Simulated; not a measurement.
# BeBH₃ (singlet): PBE, r2SCAN, PBE0, B3LYP over a scan of the scale of all distances, 6-31G

Aim: run BeBH₃ (singlet) with these functionals over a scan of the scale of all distances, and hold them against the top wave-function level at the same points.

The runs use an electronic-structure code, Gaussian basis; 6-31G, all electrons in the functionals.

Plan: PBE, r2SCAN, PBE0, B3LYP, at 0.874; 1.000; 1.117; 1.315; 1.508; 1.753; 1.992; 2.369.

19 further runs of the same task are left out: 6 for a known fault of the program, 10 that didn't finish, 3 set aside as unsound or not needed. Runs told in other sessions of the task aren't counted.

**1. The system**

The geometry derives from a PBE0/def2-TZVP stationary point (not a proven minimum). All distances are scaled together.

5 atoms, charge 0, spin multiplicity 1.

Atoms are counted from 1 here; the program's logs count them from 0.

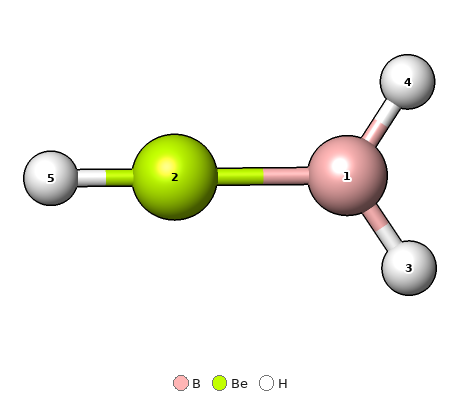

The geometry (boron pink, beryllium green, hydrogen white); atoms are numbered from 1 in the order of the file.

Coordinates:

| atom | x (Å) | y (Å) | z (Å) |
| --- | --- | --- | --- |
| B1 | 0.0000 | 0.0000 | 0.8223 |
| Be2 | 0.0000 | 0.0000 | -1.0509 |
| H3 | 0.0000 | 1.0032 | 1.4842 |
| H4 | 0.0000 | -1.0032 | 1.4842 |
| H5 | 0.0000 | 0.0000 | -2.3921 |

No dispersion term is added. B3LYP takes the VWN-RPA correlation.

The geometry shown and the zero of energy belong to the point 1.000. The yardstick, FCI, and other wave-function levels (R restricted, U unrestricted, valence and pair active spaces) come from earlier runs.

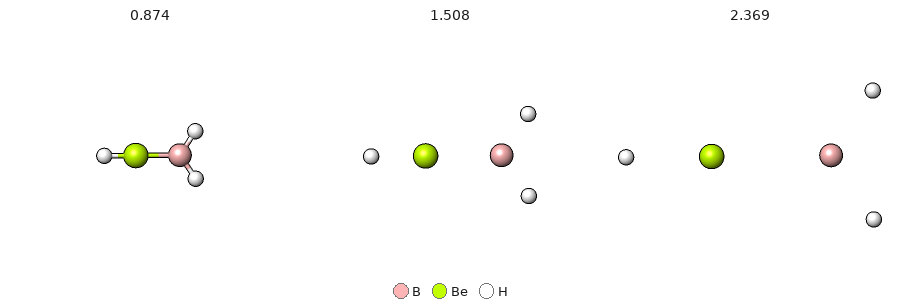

Three points of the scan; sticks are drawn by distance.

**2. PBE, 0.874**

File in.yaml:

```yaml
crystal:
  periodic: [false, false, false]
  atoms:
    - {symbol: B, position_ang: [0.000000, 0.000000, 0.718685]}
    - {symbol: Be, position_ang: [0.000000, 0.000000, -0.918458]}
    - {symbol: H, position_ang: [0.000000, 0.876780, 1.297147]}
    - {symbol: H, position_ang: [0.000000, -0.876780, 1.297147]}
    - {symbol: H, position_ang: [0.000000, 0.000000, -2.090692]}
basis:
  gaussian: {orbitals: 6-31G}
hamiltonian: {xc: {name: PBE}}
output: {orbitals: {seedname: orbitals}}
```

Command:

```sh
$ dft run in.yaml --threads 1 --pin off --events-out ev --progress --plain --max-ram 2393MiB
```

What it wrote, cut to the lines that bear on the results:

```text
Functional definition: PBE
  name "PBE"
  cite "Perdew, Burke & Ernzerhof, Phys. Rev. Lett. 77, 3865 (1996) doi:10.1103/PhysRevLett.77.3865"
  parent pbe
[...]
347 factors; integrals over basis functions are off by at most 1.7e-4 eV
[...]
mean field -1119.91693150 eV, -41.1561881255 hartree, gradient 3.1e-5 eV, S^2 0.000000; 0 other end points of the search recorded, 0 dependent functions left out
reference -1119.91696100 eV, -41.1561892099 hartree; 6, 6 occupied and 18, 18 virtual orbitals, 347 factors
Total energy: -1119.91696100 eV, -41.1561892099 hartree
```

Run time: 0.4 s. Hardware: 1 thread of Arm Neoverse V1, shared host.

**3. PBE, 1.000**

File in.yaml:

```yaml
crystal:
  periodic: [false, false, false]
  atoms:
    - {symbol: B, position_ang: [0.000000, 0.000000, 0.822294]}
    - {symbol: Be, position_ang: [0.000000, 0.000000, -1.050867]}
    - {symbol: H, position_ang: [0.000000, 1.003181, 1.484150]}
    - {symbol: H, position_ang: [0.000000, -1.003180, 1.484150]}
    - {symbol: H, position_ang: [0.000000, 0.000000, -2.392096]}
basis:
  gaussian: {orbitals: 6-31G}
hamiltonian: {xc: {name: PBE}}
output: {orbitals: {seedname: orbitals}}
```

Launched as before.

What it wrote, cut to the lines that bear on the results:

```text
Functional definition: PBE
  name "PBE"
  cite "Perdew, Burke & Ernzerhof, Phys. Rev. Lett. 77, 3865 (1996) doi:10.1103/PhysRevLett.77.3865"
  parent pbe
[...]
347 factors; integrals over basis functions are off by at most 2.5e-4 eV
[...]
mean field -1121.43369582 eV, -41.2119281863 hartree, gradient 6.9e-6 eV, S^2 0.000000; 0 other end points of the search recorded, 0 dependent functions left out
reference -1121.43372462 eV, -41.2119292448 hartree; 6, 6 occupied and 18, 18 virtual orbitals, 347 factors
Total energy: -1121.43372462 eV, -41.2119292448 hartree
```

Wall time 0.43 s (1 thread of Arm Neoverse V1, shared host).

**4. PBE, 1.117**

File in.yaml:

```yaml
crystal:
  periodic: [false, false, false]
  atoms:
    - {symbol: B, position_ang: [0.000000, 0.000000, 0.918503]}
    - {symbol: Be, position_ang: [0.000000, 0.000000, -1.173818]}
    - {symbol: H, position_ang: [0.000000, 1.120553, 1.657796]}
    - {symbol: H, position_ang: [0.000000, -1.120553, 1.657796]}
    - {symbol: H, position_ang: [0.000000, 0.000000, -2.671971]}
basis:
  gaussian: {orbitals: 6-31G}
hamiltonian: {xc: {name: PBE}}
output: {orbitals: {seedname: orbitals}}
```

Same command.

What it wrote, cut to the lines that bear on the results:

```text
Functional definition: PBE
  name "PBE"
  cite "Perdew, Burke & Ernzerhof, Phys. Rev. Lett. 77, 3865 (1996) doi:10.1103/PhysRevLett.77.3865"
  parent pbe
[...]
347 factors; integrals over basis functions are off by at most 3.1e-4 eV
[...]
mean field -1120.81229532 eV, -41.1890921393 hartree, gradient 5.8e-5 eV, S^2 0.000000; 0 other end points of the search recorded, 0 dependent functions left out
reference -1120.81232523 eV, -41.1890932383 hartree; 6, 6 occupied and 18, 18 virtual orbitals, 347 factors
Total energy: -1120.81232523 eV, -41.1890932383 hartree
```

Run time: 0.52 s. Hardware: 1 thread of Arm Neoverse V1, shared host.

From 1.000: +14.3 kcal/mol.

**5. PBE, 1.315**

File in.yaml:

```yaml
crystal:
  periodic: [false, false, false]
  atoms:
    - {symbol: B, position_ang: [0.000000, 0.000000, 1.081317]}
    - {symbol: Be, position_ang: [0.000000, 0.000000, -1.381890]}
    - {symbol: H, position_ang: [0.000000, 1.319182, 1.951657]}
    - {symbol: H, position_ang: [0.000000, -1.319182, 1.951658]}
    - {symbol: H, position_ang: [0.000000, 0.000000, -3.145606]}
basis:
  gaussian: {orbitals: 6-31G}
hamiltonian: {xc: {name: PBE}}
output: {orbitals: {seedname: orbitals}}
```

The command is unchanged.

What it wrote, cut to the lines that bear on the results:

```text
Functional definition: PBE
  name "PBE"
  cite "Perdew, Burke & Ernzerhof, Phys. Rev. Lett. 77, 3865 (1996) doi:10.1103/PhysRevLett.77.3865"
  parent pbe
[...]
347 factors; integrals over basis functions are off by at most 2.8e-4 eV
[...]
mean field -1118.01661141 eV, -41.0863526505 hartree, gradient 2.7e-6 eV, S^2 0.000000; 0 other end points of the search recorded, 0 dependent functions left out
reference -1118.01664306 eV, -41.0863538136 hartree; 6, 6 occupied and 18, 18 virtual orbitals, 347 factors
Total energy: -1118.01664306 eV, -41.0863538136 hartree
```

It took 0.39 s on 1 thread of Arm Neoverse V1, shared host.

From 1.000: +78.8 kcal/mol.

**6. PBE, 1.508**

File in.yaml:

```yaml
crystal:
  periodic: [false, false, false]
  atoms:
    - {symbol: B, position_ang: [0.000000, 0.000000, 1.240020]}
    - {symbol: Be, position_ang: [0.000000, 0.000000, -1.584707]}
    - {symbol: H, position_ang: [0.000000, 1.512796, 2.238098]}
    - {symbol: H, position_ang: [0.000000, -1.512796, 2.238099]}
    - {symbol: H, position_ang: [0.000000, 0.000000, -3.607280]}
basis:
  gaussian: {orbitals: 6-31G}
magnetization: {spin_polarized: true, initial_magnetization: 0}
hamiltonian: {xc: {name: PBE}}
output: {orbitals: {seedname: orbitals}}
```

The command is unchanged.

What it wrote, cut to the lines that bear on the results:

```text
Functional definition: PBE
  name "PBE"
  cite "Perdew, Burke & Ernzerhof, Phys. Rev. Lett. 77, 3865 (1996) doi:10.1103/PhysRevLett.77.3865"
  parent pbe
[...]
347 factors; integrals over basis functions are off by at most 2.6e-4 eV
[...]
mean field -1114.88632414 eV, -40.9713167152 hartree, gradient 1.2e-5 eV, S^2 0.000000; 1 other end points of the search recorded, 0 dependent functions left out
reference -1114.88635771 eV, -40.9713179486 hartree; 6, 6 occupied and 18, 18 virtual orbitals, 347 factors
Total energy: -1114.88635771 eV, -40.9713179486 hartree
```

Wall time 0.76 s (1 thread of Arm Neoverse V1, shared host).

From the report: ⟨S²⟩ of the determinant 0.000 (pure singlet: 0.00).

From 1.000: +151.0 kcal/mol.

**7. PBE, 1.753**

File in.yaml:

```yaml
crystal:
  periodic: [false, false, false]
  atoms:
    - {symbol: B, position_ang: [0.000000, 0.000000, 1.441482]}
    - {symbol: Be, position_ang: [0.000000, 0.000000, -1.842169]}
    - {symbol: H, position_ang: [0.000000, 1.758576, 2.601715]}
    - {symbol: H, position_ang: [0.000000, -1.758575, 2.601715]}
    - {symbol: H, position_ang: [0.000000, 0.000000, -4.193344]}
basis:
  gaussian: {orbitals: 6-31G}
magnetization: {spin_polarized: true, initial_magnetization: 0}
hamiltonian: {xc: {name: PBE}}
output: {orbitals: {seedname: orbitals}}
```

Launched as before.

What it wrote, cut to the lines that bear on the results:

```text
Functional definition: PBE
  name "PBE"
  cite "Perdew, Burke & Ernzerhof, Phys. Rev. Lett. 77, 3865 (1996) doi:10.1103/PhysRevLett.77.3865"
  parent pbe
[...]
347 factors; integrals over basis functions are off by at most 2.6e-4 eV
[...]
mean field -1111.57415626 eV, -40.8495967906 hartree, gradient 2.5e-5 eV, S^2 0.461181; 5 other end points of the search recorded, 0 dependent functions left out
reference -1111.57419268 eV, -40.8495981288 hartree; 6, 6 occupied and 18, 18 virtual orbitals, 347 factors
Total energy: -1111.57419268 eV, -40.8495981288 hartree
```

Wall time 1.7 s (1 thread of Arm Neoverse V1, shared host).

From the report: ⟨S²⟩ of the determinant 0.461 (pure singlet: 0.00).

From 1.000: +227.4 kcal/mol.

**8. PBE, 1.992**

File in.yaml:

```yaml
crystal:
  periodic: [false, false, false]
  atoms:
    - {symbol: B, position_ang: [0.000000, 0.000000, 1.638010]}
    - {symbol: Be, position_ang: [0.000000, 0.000000, -2.093327]}
    - {symbol: H, position_ang: [0.000000, 1.998336, 2.956427]}
    - {symbol: H, position_ang: [0.000000, -1.998335, 2.956427]}
    - {symbol: H, position_ang: [0.000000, 0.000000, -4.765055]}
basis:
  gaussian: {orbitals: 6-31G}
magnetization: {spin_polarized: true, initial_magnetization: 0}
hamiltonian: {xc: {name: PBE}}
output: {orbitals: {seedname: orbitals}}
```

Launched as before.

What it wrote, cut to the lines that bear on the results:

```text
Functional definition: PBE
  name "PBE"
  cite "Perdew, Burke & Ernzerhof, Phys. Rev. Lett. 77, 3865 (1996) doi:10.1103/PhysRevLett.77.3865"
  parent pbe
[...]
347 factors; integrals over basis functions are off by at most 2.7e-4 eV
[...]
mean field -1109.75875908 eV, -40.7828821747 hartree, gradient 1.5e-5 eV, S^2 1.129241; 16 other end points of the search recorded, 0 dependent functions left out
reference -1109.75880054 eV, -40.7828836984 hartree; 6, 6 occupied and 18, 18 virtual orbitals, 347 factors
Total energy: -1109.75880054 eV, -40.7828836984 hartree
```

It took 3.3 s on 1 thread of Arm Neoverse V1, shared host.

From the report: ⟨S²⟩ of the determinant 1.129 (pure singlet: 0.00). The determinant of PBE (⟨S²⟩ 1.13) is far from a pure spin state, so its energy mixes those of several spin states; that is harmless only where they are near-degenerate.

From 1.000: +269.2 kcal/mol.

**9. PBE, 2.369**

File in.yaml:

```yaml
crystal:
  periodic: [false, false, false]
  atoms:
    - {symbol: B, position_ang: [0.000000, 0.000000, 1.948015]}
    - {symbol: Be, position_ang: [0.000000, 0.000000, -2.489503]}
    - {symbol: H, position_ang: [0.000000, 2.376535, 3.515952]}
    - {symbol: H, position_ang: [0.000000, -2.376534, 3.515952]}
    - {symbol: H, position_ang: [0.000000, 0.000000, -5.666875]}
basis:
  gaussian: {orbitals: 6-31G}
magnetization: {spin_polarized: true, initial_magnetization: 0}
hamiltonian: {xc: {name: PBE}}
output: {orbitals: {seedname: orbitals}}
```

The command is unchanged.

What it wrote, cut to the lines that bear on the results:

```text
Functional definition: PBE
  name "PBE"
  cite "Perdew, Burke & Ernzerhof, Phys. Rev. Lett. 77, 3865 (1996) doi:10.1103/PhysRevLett.77.3865"
  parent pbe
[...]
347 factors; integrals over basis functions are off by at most 3.2e-4 eV
[...]
mean field -1108.53016558 eV, -40.7377321962 hartree, gradient 8.8e-6 eV, S^2 1.573093; 19 other end points of the search recorded, 0 dependent functions left out
reference -1108.53021344 eV, -40.7377339552 hartree; 6, 6 occupied and 18, 18 virtual orbitals, 347 factors
Total energy: -1108.53021344 eV, -40.7377339552 hartree
```

It took 4.5 s on 1 thread of Arm Neoverse V1, shared host.

From the report: ⟨S²⟩ of the determinant 1.573 (pure singlet: 0.00). The determinant of PBE (⟨S²⟩ 1.57) is far from a pure spin state, so its energy mixes those of several spin states; that is harmless only where they are near-degenerate.

From 1.000: +297.6 kcal/mol.

**10. r2SCAN, 0.874**

File in.yaml:

```yaml
crystal:
  periodic: [false, false, false]
  atoms:
    - {symbol: B, position_ang: [0.000000, 0.000000, 0.718685]}
    - {symbol: Be, position_ang: [0.000000, 0.000000, -0.918458]}
    - {symbol: H, position_ang: [0.000000, 0.876780, 1.297147]}
    - {symbol: H, position_ang: [0.000000, -0.876780, 1.297147]}
    - {symbol: H, position_ang: [0.000000, 0.000000, -2.090692]}
basis:
  gaussian: {orbitals: 6-31G}
hamiltonian: {xc: {name: r2SCAN}}
output: {forces: true}
```

The command is unchanged.

What it wrote, cut to the lines that bear on the results:

```text
Functional definition: r2SCAN
  name "r2SCAN"
  cite "Furness, Kaplan, Ning, Perdew & Sun, J. Phys. Chem. Lett. 11, 8208 (2020) doi:10.1021/acs.jpclett.0c02405"
  cite "Furness, Kaplan, Ning, Perdew & Sun, J. Phys. Chem. Lett. 11, 9248 (2020) doi:10.1021/acs.jpclett.0c03077"
  parent r2scan
[...]
347 factors; integrals over basis functions are off by at most 1.7e-4 eV
[...]
Atom 1 at     0.000000     0.000000    -0.918458 Å, force     0.000000    -0.000000    -0.753521 eV/Å
Atom 2 at     0.000000     0.876780     1.297147 Å, force    -0.000000     4.409183     2.998287 eV/Å
Atom 3 at     0.000000    -0.876780     1.297147 Å, force    -0.000000    -4.409183     2.998287 eV/Å
Atom 4 at     0.000000     0.000000    -2.090692 Å, force    -0.000000     0.000000    -3.663619 eV/Å
Dipole moment:    -0.000000    -0.000000     0.123678 e Å
```

Wall time 1 s (1 thread of Arm Neoverse V1, shared host).

**11. r2SCAN, 1.000**

File in.yaml:

```yaml
crystal:
  periodic: [false, false, false]
  atoms:
    - {symbol: B, position_ang: [0.000000, 0.000000, 0.822294]}
    - {symbol: Be, position_ang: [0.000000, 0.000000, -1.050867]}
    - {symbol: H, position_ang: [0.000000, 1.003181, 1.484150]}
    - {symbol: H, position_ang: [0.000000, -1.003180, 1.484150]}
    - {symbol: H, position_ang: [0.000000, 0.000000, -2.392096]}
basis:
  gaussian: {orbitals: 6-31G}
hamiltonian: {xc: {name: r2SCAN}}
```

Launched as before.

What it wrote, cut to the lines that bear on the results:

```text
Functional definition: r2SCAN
  name "r2SCAN"
  cite "Furness, Kaplan, Ning, Perdew & Sun, J. Phys. Chem. Lett. 11, 8208 (2020) doi:10.1021/acs.jpclett.0c02405"
  cite "Furness, Kaplan, Ning, Perdew & Sun, J. Phys. Chem. Lett. 11, 9248 (2020) doi:10.1021/acs.jpclett.0c03077"
  parent r2scan
[...]
347 factors; integrals over basis functions are off by at most 2.5e-4 eV
[...]
mean field -1122.85169305 eV, -41.2640386234 hartree, gradient 4.5e-6 eV, S^2 0.000000; 0 other end points of the search recorded, 0 dependent functions left out
reference -1122.85170103 eV, -41.2640389167 hartree; 6, 6 occupied and 18, 18 virtual orbitals, 347 factors
Total energy: -1122.85170103 eV, -41.2640389167 hartree
```

It took 0.94 s on 1 thread of Arm Neoverse V1, shared host.

**12. r2SCAN, 1.117**

File in.yaml:

```yaml
crystal:
  periodic: [false, false, false]
  atoms:
    - {symbol: B, position_ang: [0.000000, 0.000000, 0.918503]}
    - {symbol: Be, position_ang: [0.000000, 0.000000, -1.173818]}
    - {symbol: H, position_ang: [0.000000, 1.120553, 1.657796]}
    - {symbol: H, position_ang: [0.000000, -1.120553, 1.657796]}
    - {symbol: H, position_ang: [0.000000, 0.000000, -2.671971]}
basis:
  gaussian: {orbitals: 6-31G}
hamiltonian: {xc: {name: r2SCAN}}
```

Launched as before.

What it wrote, cut to the lines that bear on the results:

```text
Functional definition: r2SCAN
  name "r2SCAN"
  cite "Furness, Kaplan, Ning, Perdew & Sun, J. Phys. Chem. Lett. 11, 8208 (2020) doi:10.1021/acs.jpclett.0c02405"
  cite "Furness, Kaplan, Ning, Perdew & Sun, J. Phys. Chem. Lett. 11, 9248 (2020) doi:10.1021/acs.jpclett.0c03077"
  parent r2scan
[...]
347 factors; integrals over basis functions are off by at most 3.1e-4 eV
[...]
mean field -1122.16240179 eV, -41.2387076367 hartree, gradient 5.9e-5 eV, S^2 0.000000; 0 other end points of the search recorded, 0 dependent functions left out
reference -1122.16240980 eV, -41.2387079311 hartree; 6, 6 occupied and 18, 18 virtual orbitals, 347 factors
Total energy: -1122.16240980 eV, -41.2387079311 hartree
```

It took 0.97 s on 1 thread of Arm Neoverse V1, shared host.

From 1.000: +15.9 kcal/mol.

**13. r2SCAN, 1.315**

File in.yaml:

```yaml
crystal:
  periodic: [false, false, false]
  atoms:
    - {symbol: B, position_ang: [0.000000, 0.000000, 1.081317]}
    - {symbol: Be, position_ang: [0.000000, 0.000000, -1.381890]}
    - {symbol: H, position_ang: [0.000000, 1.319182, 1.951657]}
    - {symbol: H, position_ang: [0.000000, -1.319182, 1.951658]}
    - {symbol: H, position_ang: [0.000000, 0.000000, -3.145606]}
basis:
  gaussian: {orbitals: 6-31G}
hamiltonian: {xc: {name: r2SCAN}}
```

Launched as before.

What it wrote, cut to the lines that bear on the results:

```text
Functional definition: r2SCAN
  name "r2SCAN"
  cite "Furness, Kaplan, Ning, Perdew & Sun, J. Phys. Chem. Lett. 11, 8208 (2020) doi:10.1021/acs.jpclett.0c02405"
  cite "Furness, Kaplan, Ning, Perdew & Sun, J. Phys. Chem. Lett. 11, 9248 (2020) doi:10.1021/acs.jpclett.0c03077"
  parent r2scan
[...]
347 factors; integrals over basis functions are off by at most 2.8e-4 eV
[...]
mean field -1119.23243140 eV, -41.1310332110 hartree, gradient 7.7e-5 eV, S^2 0.000000; 0 other end points of the search recorded, 0 dependent functions left out
reference -1119.23243973 eV, -41.1310335170 hartree; 6, 6 occupied and 18, 18 virtual orbitals, 347 factors
Total energy: -1119.23243973 eV, -41.1310335170 hartree
```

Wall time 1.1 s (1 thread of Arm Neoverse V1, shared host).

From 1.000: +83.5 kcal/mol.

**14. r2SCAN, 1.508**

File in.yaml:

```yaml
crystal:
  periodic: [false, false, false]
  atoms:
    - {symbol: B, position_ang: [0.000000, 0.000000, 1.240020]}
    - {symbol: Be, position_ang: [0.000000, 0.000000, -1.584707]}
    - {symbol: H, position_ang: [0.000000, 1.512796, 2.238098]}
    - {symbol: H, position_ang: [0.000000, -1.512796, 2.238099]}
    - {symbol: H, position_ang: [0.000000, 0.000000, -3.607280]}
basis:
  gaussian: {orbitals: 6-31G}
magnetization: {spin_polarized: true, initial_magnetization: 0}
hamiltonian: {xc: {name: r2SCAN}}
```

Launched as before.

What it wrote, cut to the lines that bear on the results:

```text
Functional definition: r2SCAN
  name "r2SCAN"
  cite "Furness, Kaplan, Ning, Perdew & Sun, J. Phys. Chem. Lett. 11, 8208 (2020) doi:10.1021/acs.jpclett.0c02405"
  cite "Furness, Kaplan, Ning, Perdew & Sun, J. Phys. Chem. Lett. 11, 9248 (2020) doi:10.1021/acs.jpclett.0c03077"
  parent r2scan
[...]
347 factors; integrals over basis functions are off by at most 2.6e-4 eV
[...]
mean field -1115.97212444 eV, -41.0112191400 hartree, gradient 8.2e-6 eV, S^2 0.000000; 2 other end points of the search recorded, 0 dependent functions left out
reference -1115.97213427 eV, -41.0112195013 hartree; 6, 6 occupied and 18, 18 virtual orbitals, 347 factors
Total energy: -1115.97213427 eV, -41.0112195013 hartree
```

It took 1.6 s on 1 thread of Arm Neoverse V1, shared host.

From the report: ⟨S²⟩ of the determinant 0.000 (pure singlet: 0.00).

From 1.000: +158.6 kcal/mol.

**15. r2SCAN, 1.753**

File in.yaml:

```yaml
crystal:
  periodic: [false, false, false]
  atoms:
    - {symbol: B, position_ang: [0.000000, 0.000000, 1.441482]}
    - {symbol: Be, position_ang: [0.000000, 0.000000, -1.842169]}
    - {symbol: H, position_ang: [0.000000, 1.758576, 2.601715]}
    - {symbol: H, position_ang: [0.000000, -1.758575, 2.601715]}
    - {symbol: H, position_ang: [0.000000, 0.000000, -4.193344]}
basis:
  gaussian: {orbitals: 6-31G}
magnetization: {spin_polarized: true, initial_magnetization: 0}
hamiltonian: {xc: {name: r2SCAN}}
```

Launched as before.

What it wrote, cut to the lines that bear on the results:

```text
Functional definition: r2SCAN
  name "r2SCAN"
  cite "Furness, Kaplan, Ning, Perdew & Sun, J. Phys. Chem. Lett. 11, 8208 (2020) doi:10.1021/acs.jpclett.0c02405"
  cite "Furness, Kaplan, Ning, Perdew & Sun, J. Phys. Chem. Lett. 11, 9248 (2020) doi:10.1021/acs.jpclett.0c03077"
  parent r2scan
[...]
347 factors; integrals over basis functions are off by at most 2.6e-4 eV
[...]
mean field -1112.75621996 eV, -40.8930368302 hartree, gradient 2.3e-5 eV, S^2 0.945451; 8 other end points of the search recorded, 0 dependent functions left out
reference -1112.75623090 eV, -40.8930372324 hartree; 6, 6 occupied and 18, 18 virtual orbitals, 347 factors
Total energy: -1112.75623090 eV, -40.8930372324 hartree
```

It took 4.8 s on 1 thread of Arm Neoverse V1, shared host.

From the report: ⟨S²⟩ of the determinant 0.945 (pure singlet: 0.00). The determinant of r2SCAN (⟨S²⟩ 0.95) is far from a pure spin state, so its energy mixes those of several spin states; that is harmless only where they are near-degenerate.

From 1.000: +232.8 kcal/mol.

(Part 1 of 3 ends here.)
